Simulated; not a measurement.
# F on the O site in HfO₂: how the atoms around it move

F on the O site in HfO₂, a crystal with space group P2₁/c: charge state −1, in a supercell of 96 atoms whose total spin moment was set to 2 μB. The atoms were relaxed with r²SCAN.

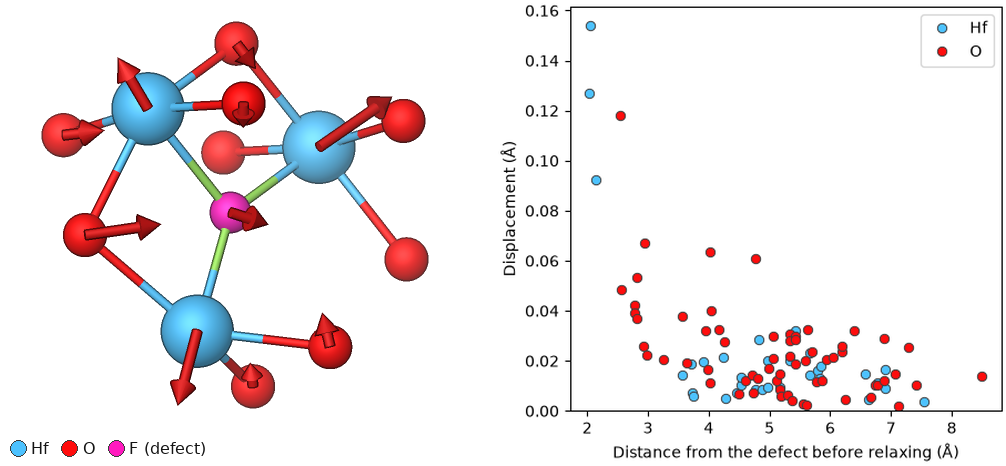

Left: the surroundings of the defect before relaxing, with arrows 10 times as long as the displacements. Right: how far each other atom moves.

The nearest neighbours of the F atom are three Hf. Their distance from it grows from 2.08 to 2.21 Å on average. The largest displacement of another atom is 0.15 Å; beyond 5.1 Å, half the shortest distance between a defect and its periodic image, no atom moves by more than 0.04 Å.

The run (relaxation of atoms, r2SCAN, spin-polarised, Hf32O63F, 96 atoms, charge -1, k-mesh 1×1×1, cutoff 500 eV) took 18 s on 1 × NVIDIA GB200 (shared by up to 2 runs) with 32 threads of Arm Neoverse V2, shared host.
